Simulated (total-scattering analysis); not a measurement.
# Neighbours in glassy 80SiO₂–20Li₂O (mol %)

600 atoms of glassy 80SiO₂–20Li₂O (mol %) at 300 K were simulated by classical molecular dynamics, Morse and Coulomb pair potential with partial charges (Pedone, Malavasi, Menziani, Cormack and Segre, J. Phys. Chem. B 110, 11780 (2006)). The density is 2.33 g/cm³. All curves are averages over 8.0 ps. How it was made: 600 atoms placed at random at 2.2 g/cm³, melted at 3500 K for 8 ps, cooled at 200 K/ps. So fast a quench leaves no time for crystals.

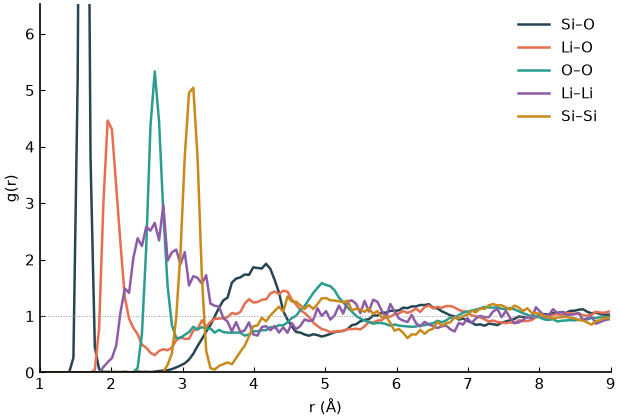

The first peak of Si–O runs out of the frame, up to g = 19. The Si–O curve has its first peak at 1.61 Å and its first minimum at 2.06 Å. Counting up to there gives 4.00 O atoms around each Si. Seen from O there are 1.77 Si: the same bonds, shared out over 2.26 times as many atoms. Between this shell and the next g(r) falls nearly to zero, so the count doesn't depend on the exact end. Far out g(r) tends to 1, the average density: there is no long-range order. Li–Si is not drawn, to keep the plot readable. O–O, Li–Li, Si–Si and Li–Si pairs mostly aren't bonded: their first peaks are distances between second neighbours. Where g is still large at the end of a shell, the count depends much on where that end is set.

```
pair a–b  first peak (Å)  end of the first shell (Å)  g there  b around a  a around b
    Si–O            1.61                        2.06     0.01        4.00        1.77
    Li–O            1.97                        2.62     0.37        3.56        0.81
     O–O            2.60                        2.98     0.64        5.73        5.73
   Li–Li            2.72                        4.06     0.72        3.71        3.71
   Si–Si            3.12                        3.48     0.10        3.51        3.51
   Li–Si            3.16                        3.92     0.58        5.02        2.59
```

Cost of the run (LAMMPS, dynamics of 19603 steps in all, Li82Si159O359, 600 atoms): 48 s of wall time on 1 thread of Arm Neoverse V2, shared host.
